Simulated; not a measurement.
## Geometry relaxation of MgO (part 1 of 3)

MgO (P1, 32 atoms in the cell), computed with DFT PBE, scalar-relativistic, plane waves, PAW, no spin polarisation.

The structure derives from a Materials Project entry. It belongs to a series of runs on one base structure; here: the perfect supercell shaken and relaxed.

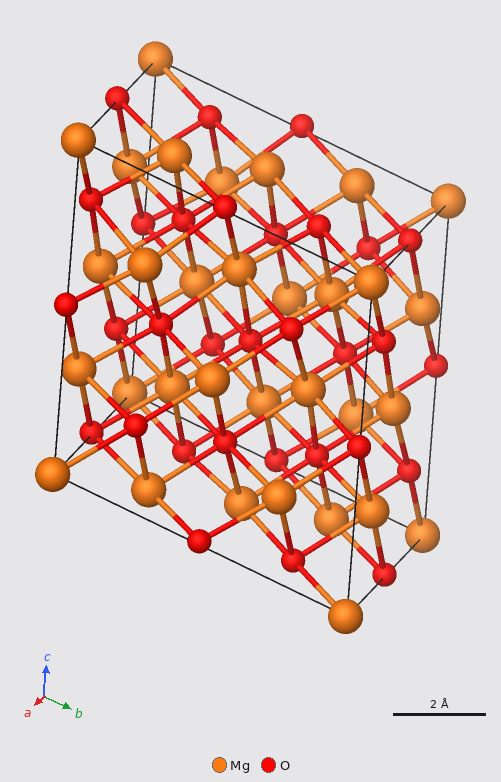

The input geometry (ball-and-stick view of the cell of the calculation, seen slightly off an axis). Near neighbours in the crystal (not all of them lie inside the picture): Mg has 6 O at 1.92 to 2.30 Å; O has 6 Mg at 1.92 to 2.30 Å.

## Summary

- outcome: converged
- space group (tolerance 0.01 Å): P1 (1) → Fm-3m (225)
- electrons treated: 256
- free energy: −39906.2254 eV
- Fermi energy: 10.500 eV
- gap on the k-point mesh: 5.90 eV
- final volume: 307.84 Å³
- largest force (length of the vector) at the end: 0.021 eV/Å
- final cell: a = 7.367 Å, b = 7.367 Å, c = 7.367 Å, α = 109.47°, β = 109.47°, γ = 109.47°
- hardware: 8 threads of Arm Neoverse V1, 24 GiB of memory available, shared host
- wall time: 17 s (CPU time 2.2 min)
- peak memory: 1.2 GiB

## The input
```yaml
crystal:
  lattice:
    - [-4.2535896552, -4.2535896552, 4.2535896552]
    - [4.2535896552, 4.2535896552, 4.2535896552]
    - [-4.2535896552, 4.2535896552, -4.2535896552]
  atoms:
    - { symbol: Mg, position: [0.7505677542, 0.4995796611, 0.7656630148] }
    - { symbol: Mg, position: [-0.0064449715, 0.4962472074, 0.4925678857] }
    - { symbol: Mg, position: [0.7474629534, 0.7564214199, 0.5139176591] }
    - { symbol: Mg, position: [0.2599560693, 0.5002917637, 0.2490110997] }
    - { symbol: Mg, position: [-0.0031325482, 0.7457098964, 0.248587443] }
    - { symbol: Mg, position: [0.7436901488, -0.0042909634, 0.2513780888] }
    - { symbol: Mg, position: [0.4912457236, 0.5060672185, 0.0043782854] }
    - { symbol: Mg, position: [0.2522218967, 0.7499688551, 0.0014187852] }
    - { symbol: Mg, position: [0.0065719267, -0.0028678732, 0.0005517034] }
    - { symbol: Mg, position: [0.75516304, 0.2584578098, 0.0043926953] }
    - { symbol: Mg, position: [0.509754325, 0.7550203842, 0.7405518856] }
    - { symbol: Mg, position: [0.2499924091, -0.0034509474, 0.737763402] }
    - { symbol: Mg, position: [0.0019628049, 0.2465262064, 0.7320553355] }
    - { symbol: Mg, position: [0.4917123306, -0.0185743023, 0.4916180805] }
    - { symbol: Mg, position: [0.2554602076, 0.2478882693, 0.4999733257] }
    - { symbol: Mg, position: [0.51408709, 0.2539711098, 0.2511859841] }
    - { symbol: O, position: [-0.0018430669, 0.4947156428, 0.0097848672] }
    - { symbol: O, position: [0.237582307, 0.4916143424, 0.7422992999] }
    - { symbol: O, position: [0.0042451592, 0.7455310843, 0.7523860853] }
    - { symbol: O, position: [0.4934665721, 0.4950702457, 0.4870006837] }
    - { symbol: O, position: [0.2430341311, 0.7512073743, 0.4968686527] }
    - { symbol: O, position: [-0.0084035019, -0.0049899935, 0.5035446453] }
    - { symbol: O, position: [0.7385133259, 0.4942289978, 0.2438298995] }
    - { symbol: O, position: [0.4975169089, 0.7436707937, 0.2510914337] }
    - { symbol: O, position: [0.2492076854, -0.0072106383, 0.2506407575] }
    - { symbol: O, position: [-0.0051612795, 0.255415021, 0.2534032691] }
    - { symbol: O, position: [0.7503439902, 0.750621131, 0.0009622792] }
    - { symbol: O, position: [0.5043422032, -0.0023858965, 0.0041425633] }
    - { symbol: O, position: [0.2430029124, 0.2459353571, -0.0101346328] }
    - { symbol: O, position: [0.7401409235, -0.0085375135, 0.7557062774] }
    - { symbol: O, position: [0.4861134226, 0.2418821359, 0.7391438334] }
    - { symbol: O, position: [0.7536362222, 0.2567335752, 0.4978467123] }
basis:
  ecutwfc: 420
  xc_grid: 2
kpoints:
  mp_grid: { grid: [2, 2, 2], shift: [0.5, 0.5, 0.5] }
hamiltonian:
  xc: pbe
scf:
  occupations: { method: gaussian, width: 0.02 }
output:
  forces: true
  stress: false
  eigenvalues: true
relax:
  adjacent_minimum: "off"
  f_tol: 0.03
  max_steps: 25
```

Run as:
```bash
dft run input.yaml --threads 8 --pin off --max-ram 16384MiB --backend cpu --events-out ev --progress --plain --runs-dir out
```

## Output
```
Engine: dft, aarch64-unknown-linux-gnu
Pseudopotentials: kind: paw
Pseudopotential: Mg, paw, valence charge 10, recommended cutoff 420 eV (normal), Mg.paw
Pseudopotential: O, paw, valence charge 6, recommended cutoff 420 eV (normal), O.paw
Functional definition: PBE
  parameter kappa = 0.804
  parameter beta = 0.06672455060314922
  exchange = pbe_x(kappa = kappa, mu = beta*pi^2/3)
  correlation = pbe_c(beta = beta)
Crystal: 32 atoms, lattice volume = 307.841 Å³
Basis set: ecut = 420 eV, 6051 PW (Γ), exchange–correlation on 100×100×100 points (8 copies of the dense FFT grid, shifted against one another)
Bands: 160, of which v1, the nominal top of the filled ones, is band 128 counted from 1 (127 counted from 0)
Symmetry: 1 space group operations
Space group: P1 (ITA 1), of the structure as read, at distance tolerance 6.8e-5 Å
k-points: 4 of 8 (time reversal used)
Non-local potential: Mg, projectors of the file, l = 0: 3, l = 1: 2, l = 2: 1
Non-local potential: O, projectors of the file, l = 0: 2, l = 1: 2, l = 2: 1
PAW form: soft (Blöchl's): semilocal exchange-correlation on the pseudo side does not see the compensation charge
PAW one-centre angular grid: Mg, 110 points (default); XC on 64 Gauss nodes
PAW one-centre angular grid: O, 110 points (default); XC on 64 Gauss nodes
Initial density: superposition of atomic densities (neutral atoms: chi_scale 0, normalization atom), corrected by the library's trained network
Initial wavefunctions: pseudopotential atomic-orbital guess
Functional: x = pbe(κ = 0.804, μ = 0.2195149727645171), c = pbe(β = 0.06672455060314922)
SCF iter   1: F=—  HF=-39905.250862 eV  |F-HF|=—  |Δ(HF+E_count)|=         —  Δρ=6.61e-4  dr2=7.10e-4  ethr=1.77e-3  ⟨swp⟩=6.0  Hψ=2697  notcnv=0  defer=14
preconditioner: auto → Resta (q_TF=auto, 2.646 Å⁻¹)  ε∞=3.4  [insulator: Δε(μ)=5.764 eV  Ē_g=15.573 eV  σ=0.020 eV  W_gap=1.00  n_scr=86 (ndim 8)  ℏωp=23.9 eV  f_vac=0.000  D(μ)=0.00/eV (n_scr^D=0)  ε∞_Penn≈3.4]
SCF iter   2: F=—  HF=-39905.250683 eV  |F-HF|=—  |Δ(HF+E_count)|=   1.78e-4  Δρ=3.54e-4  dr2=2.35e-4  ethr=2.77e-7  ⟨swp⟩=2.0  Hψ=1251  notcnv=0  defer=88
SCF iter   3: F=—  HF=-39905.251309 eV  |F-HF|=—  |Δ(HF+E_count)|=   6.26e-4  Δρ=9.08e-5  dr2=2.31e-5  ethr=9.17e-8  ⟨swp⟩=2.0  Hψ=796  notcnv=0  defer=88
iter 4 did not close the SCF: its close was put off for the readings that it lacked (scf_convergence_deferred on its scf_iter line)
SCF iter   4: F=-39905.251306 eV  HF=-39905.251306 eV  |F-HF|=5.45e-7  |Δ(HF+E_count)|=   2.97e-6  Δρ=2.57e-5  dr2=2.53e-6  ethr=9.01e-9  ⟨swp⟩=2.0  Hψ=736  notcnv=0  defer=88
iter 5 did not close the SCF: its close was put off for the readings that it lacked (scf_convergence_deferred on its scf_iter line)
SCF iter   5: F=-39905.251307 eV  HF=-39905.251307 eV  |F-HF|=8.40e-9  |Δ(HF+E_count)|=   3.66e-7  Δρ=5.06e-6  dr2=1.17e-7  ethr=9.89e-10  ⟨swp⟩=2.0  Hψ=735  notcnv=0  defer=88
SCF iter   6: F=-39905.251307 eV  HF=-39905.251307 eV  |F-HF|=1.57e-9  |Δ(HF+E_count)|=   2.76e-8  Δρ=1.37e-6  dr2=4.76e-9  ethr=4.59e-11  ⟨swp⟩=8.2  Hψ=2855  notcnv=0
SCF 1 converged in 6 iterations: F = -39905.251307 eV  dr2 = 4.76e-9
  greatest PAW one-centre occupation: 1.000 electrons in one spin orbital (limit 2), on the Mg atom at site 1 (counted from 0), in its partial waves of l = 0
relax step   1: F+E_penalty+E_count = -39905.25130656 eV  Δ(F+E_penalty+E_count) = +0.000e0 eV  max|allowed force component| = 1.795e0 eV/Å  Δτ_max = 0.0000 Å  (6 SCF iters, dr2 threshold 2.25e-5 eV, accepted)
Initial density: handed on by an earlier stage of this run
Initial wavefunctions: those handed on with the density
iter 1 solved again at ethr=4.45e-5 eV; its pass at ethr=3.10e-3 eV (dr2=1.14e-1 eV) is discarded
SCF iter   1: F=—  HF=-39905.828144 eV  |F-HF|=—  |Δ(HF+E_count)|=         —  Δρ=8.84e-3  dr2=1.15e-1  ethr=4.45e-5  ⟨swp⟩=2.0  Hψ=1959  notcnv=0  defer=97
preconditioner: auto → Resta (q_TF=auto, 2.646 Å⁻¹)  ε∞=3.4  [insulator: Δε(μ)=5.861 eV  Ē_g=15.594 eV  σ=0.020 eV  W_gap=1.00  n_scr=86 (ndim 8)  ℏωp=23.9 eV  f_vac=0.000  D(μ)=0.00/eV (n_scr^D=0)  ε∞_Penn≈3.4]
SCF iter   2: F=—  HF=-39905.816740 eV  |F-HF|=—  |Δ(HF+E_count)|=   1.14e-2  Δρ=4.74e-3  dr2=3.27e-2  ethr=4.45e-5  ⟨swp⟩=3.0  Hψ=1022  notcnv=0  defer=97
SCF iter   3: F=—  HF=-39905.816575 eV  |F-HF|=—  |Δ(HF+E_count)|=   1.65e-4  Δρ=1.20e-3  dr2=3.23e-3  ethr=1.28e-5  ⟨swp⟩=2.0  Hψ=1022  notcnv=0  defer=97
SCF iter   4: F=—  HF=-39905.815941 eV  |F-HF|=—  |Δ(HF+E_count)|=   6.34e-4  Δρ=2.50e-4  dr2=1.27e-4  ethr=1.26e-6  ⟨swp⟩=2.0  Hψ=812  notcnv=0  defer=97
SCF iter   5: F=-39905.815994 eV  HF=-39905.816000 eV  |F-HF|=6.26e-6  |Δ(HF+E_count)|=   5.90e-5  Δρ=7.12e-5  dr2=1.19e-5  ethr=3.91e-8  ⟨swp⟩=8.0  Hψ=2823  notcnv=0
SCF 2 converged in 5 iterations: F = -39905.815994 eV  dr2 = 1.19e-5
  greatest PAW one-centre occupation: 1.000 electrons in one spin orbital (limit 2), on the Mg atom at site 3 (counted from 0), in its partial waves of l = 0
relax step   2: F+E_penalty+E_count = -39905.81599388 eV  Δ(F+E_penalty+E_count) = -5.647e-1 eV  max|allowed force component| = 1.085e0 eV/Å  Δτ_max = 0.0726 Å  (5 SCF iters, dr2 threshold 1.00e-4 eV, accepted)
SCF iter   1: F=—  HF=-39906.303319 eV  |F-HF|=—  |Δ(HF+E_count)|=         —  Δρ=1.01e-2  dr2=2.60e-1  ethr=5.22e-4  ⟨swp⟩=4.8  Hψ=1302  notcnv=0  defer=93
preconditioner: auto → Resta (q_TF=auto, 2.646 Å⁻¹)  ε∞=3.4  [insulator: Δε(μ)=5.886 eV  Ē_g=15.613 eV  σ=0.020 eV  W_gap=1.00  n_scr=86 (ndim 8)  ℏωp=23.9 eV  f_vac=0.000  D(μ)=0.00/eV (n_scr^D=0)  ε∞_Penn≈3.4]
SCF iter   2: F=—  HF=-39906.246135 eV  |F-HF|=—  |Δ(HF+E_count)|=   5.72e-2  Δρ=5.52e-3  dr2=8.00e-2  ethr=1.02e-4  ⟨swp⟩=2.0  Hψ=767  notcnv=0  defer=97
SCF iter   3: F=—  HF=-39906.226430 eV  |F-HF|=—  |Δ(HF+E_count)|=   1.97e-2  Δρ=1.48e-3  dr2=4.84e-3  ethr=3.12e-5  ⟨swp⟩=2.2  Hψ=1027  notcnv=0  defer=97
SCF iter   4: F=—  HF=-39906.225287 eV  |F-HF|=—  |Δ(HF+E_count)|=   1.14e-3  Δρ=3.99e-4  dr2=2.31e-4  ethr=1.89e-6  ⟨swp⟩=2.0  Hψ=816  notcnv=0  defer=97
SCF iter   5: F=-39906.225359 eV  HF=-39906.225371 eV  |F-HF|=1.15e-5  |Δ(HF+E_count)|=   8.38e-5  Δρ=9.62e-5  dr2=2.18e-5  ethr=2.87e-8  ⟨swp⟩=9.2  Hψ=2854  notcnv=0
SCF 3 converged in 5 iterations: F = -39906.225359 eV  dr2 = 2.18e-5
  greatest PAW one-centre occupation: 1.000 electrons in one spin orbital (limit 2), on the Mg atom at site 0 (counted from 0), in its partial waves of l = 0
relax step   3: F+E_penalty+E_count = -39906.22535930 eV  Δ(F+E_penalty+E_count) = -4.094e-1 eV  max|allowed force component| = 2.247e-2 eV/Å  Δτ_max = 0.1010 Å  (5 SCF iters, dr2 threshold 7.36e-5 eV, accepted)
iter 1 solved again at ethr=8.45e-9 eV; its pass at ethr=3.10e-3 eV (dr2=2.16e-5 eV) is discarded
SCF iter   1: F=—  HF=-39906.225329 eV  |F-HF|=—  |Δ(HF+E_count)|=         —  Δρ=9.57e-5  dr2=2.16e-5  ethr=8.45e-9  ⟨swp⟩=1.0  Hψ=1504  notcnv=0
preconditioner: auto → Resta (q_TF=auto, 2.646 Å⁻¹)  ε∞=3.4  [insulator: Δε(μ)=5.896 eV  Ē_g=15.617 eV  σ=0.020 eV  W_gap=1.00  n_scr=86 (ndim 8)  ℏωp=23.9 eV  f_vac=0.000  D(μ)=0.00/eV (n_scr^D=0)  ε∞_Penn≈3.4]
SCF iter   2: F=—  HF=-39906.225368 eV  |F-HF|=—  |Δ(HF+E_count)|=   3.86e-5  Δρ=3.27e-5  dr2=3.11e-6  ethr=8.44e-9  ⟨swp⟩=2.0  Hψ=772  notcnv=0
SCF iter   3: F=—  HF=-39906.225369 eV  |F-HF|=—  |Δ(HF+E_count)|=   6.10e-7  Δρ=1.93e-5  dr2=1.15e-6  ethr=1.21e-9  ⟨swp⟩=1.0  Hψ=543  notcnv=0
SCF iter   4: F=-39906.225369 eV  HF=-39906.225369 eV  |F-HF|=2.90e-8  |Δ(HF+E_count)|=   4.71e-7  Δρ=4.45e-6  dr2=4.14e-8  ethr=3.91e-11  ⟨swp⟩=4.2  Hψ=2514  notcnv=0
SCF 4 converged in 4 iterations: F = -39906.225369 eV  dr2 = 4.14e-8
  greatest PAW one-centre occupation: 1.000 electrons in one spin orbital (limit 2), on the Mg atom at site 10 (counted from 0), in its partial waves of l = 0
relax step   4: F+E_penalty+E_count = -39906.22536904 eV  Δ(F+E_penalty+E_count) = -9.745e-6 eV  max|allowed force component| = 2.112e-2 eV/Å  Δτ_max = 0.0000 Å  (4 SCF iters, accepted)
```

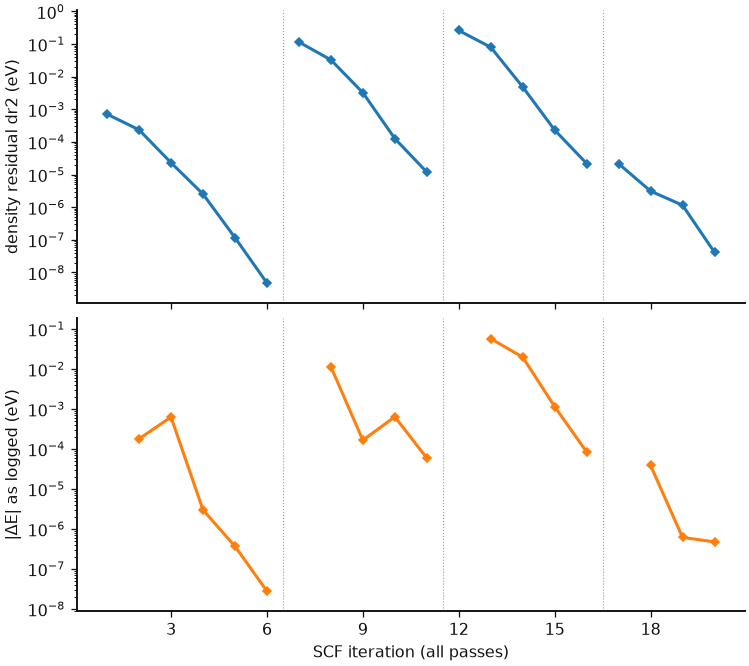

Convergence of the self-consistent field: density residual dr2 and size of the energy change against the SCF iteration. The dotted lines part the SCF passes of the relaxation: geometry steps, rejected trials and re-solves on a re-selected basis. The passes take 6, 5, 5 and 4 iterations.

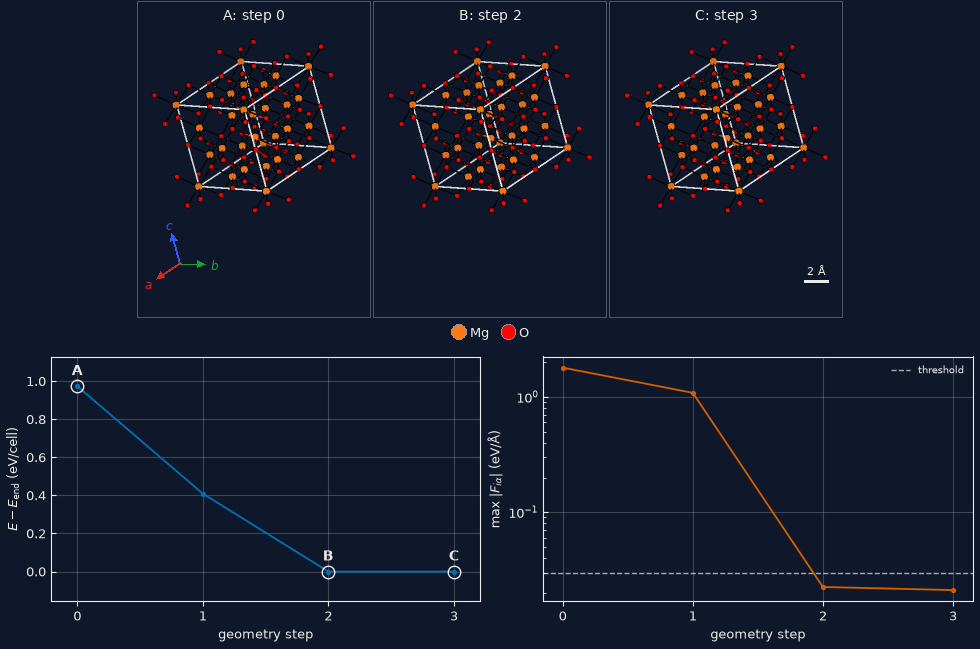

Frames of the relaxation (ball-and-stick view of the cell of the calculation, with bonded neighbours outside it, seen at an oblique angle) above the curves, on which the letters mark them (the first geometry is step 0 here and step 1 in the log).
